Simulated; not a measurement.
# How fast a defect catches a hole: H_i in SrAl₂S₄

An H interstitial, placed behind an S atom, on its antibonding side (H_i) in SrAl₂S₄ (Cccm), in a supercell of 56 atoms. It takes up a hole and goes from charge 0 to +1, without light: the energy goes into the lattice (PBEsol curves).

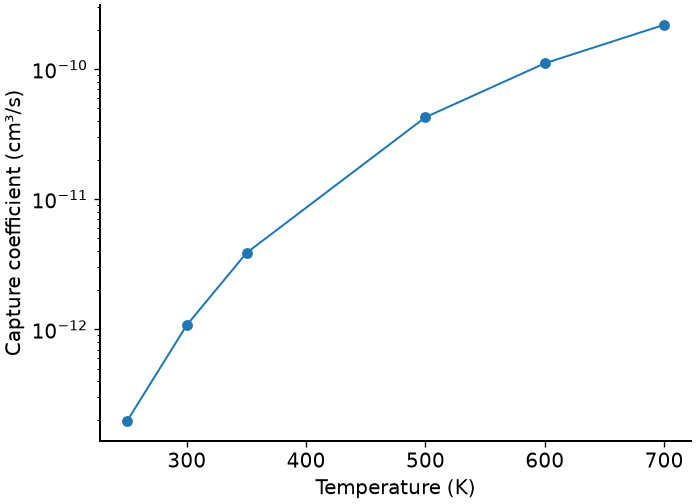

At 300 K the coefficient is 1.1 × 10⁻¹² cm³/s. With 1 × 10¹⁵ such defects per cm³ a free hole would last about 0.00093 s if nothing else caught it; capture with light isn't counted. From 250 to 700 K it changes by a factor of 1100, upwards, as is usual for capture by vibrations. The rate allows for one effective coordinate of the defect and for a long-range polar vibration of the host, which can carry much of it. In PBEsol each capture sets 2.44 eV free, which goes into vibrations; as the gap is too small there, the true figure may well be larger. Such rates depend exponentially on the curves, so errors of a power of ten or more are common, and a semilocal functional misplaces the level. Whether SrAl₂S₄ takes this structure at room conditions isn't tested here.

Unless a measurement is named, the values are calculated.

Measured cost of this study's runs, whether or not they are used above, all on 4 threads of Arm Neoverse N1, shared host:

| run | level | formula | atoms | charge | k-mesh | cutoff | runs | wall time |
| --- | --- | --- | --- | --- | --- | --- | --- | --- |
| relaxation of atoms | PBEsol, spin-polarised | Sr8Al16HS32 | 57 | 0 | 1×1×1 | 420 eV | 1 | 7.5 min |
| relaxation of atoms | PBEsol | Sr8Al16HS32 | 57 | +1 | 1×1×1 | 420 eV | 1 | 3.2 min |
| relaxation of atoms | PBEsol | SrAl2S4 | 28 | 0 | 1×1×2 | 420 eV | 1 | 12 s |
| SCF and fields at the nuclei, from a saved state | PBEsol, spin-polarised | Sr8Al16HS32 | 57 | 0 | 1×1×1 | 420 eV | 1 | 30 s |
| SCF, from a saved state | PBEsol | Sr8Al16HS32 | 57 | +1 | 1×1×1 | 420 eV | 9 | 7.9 to 20 s each |
| SCF, from a saved state | PBEsol, spin-polarised | Sr8Al16HS32 | 57 | 0 | 1×1×1 | 420 eV | 9 | 15 to 41 s each |
| SCF | PBEsol | SrAl2S4 | 28 | 0 | 1×1×2 | 420 eV | 1 | 8.1 s |
| SCF and bands | PBEsol | SrAl2S4 | 14 | 0 | 6×6×3 | 420 eV | 2 | 63 to 85 s each |
| phonons of some atoms, from a saved state | PBEsol, spin-polarised | Sr8Al16HS32 | 57 | 0 | 1×1×1 | 420 eV | 1 | 9.1 min |
| phonons of some atoms, from a saved state | PBEsol | Sr8Al16HS32 | 57 | +1 | 1×1×1 | 420 eV | 1 | 4.9 min |
| SCF | PBEsol, spin-polarised | Sr8Al16HS32 | 57 | 0 | 1×1×1 | 820 eV | 1 | 2.5 min |
| SCF, from a saved state | PBEsol, spin-polarised | Sr8Al16HS32 | 57 | 0 | 1×1×1 | 820 eV | 4 | 2 to 2.2 min each |
| SCF and states at listed k-points, from a saved state | PBEsol | SrAl2S4 | 14 | 0 | 6×6×3 | 420 eV | 1 | 11 s |
| capture-carriers (post-processing) | PBEsol | Sr8Al16HS32 | 57 | +1 | – | – | 1 | 1.8 s |

Each time is that of one step. Some steps read the files of earlier runs, which need not all be listed here.
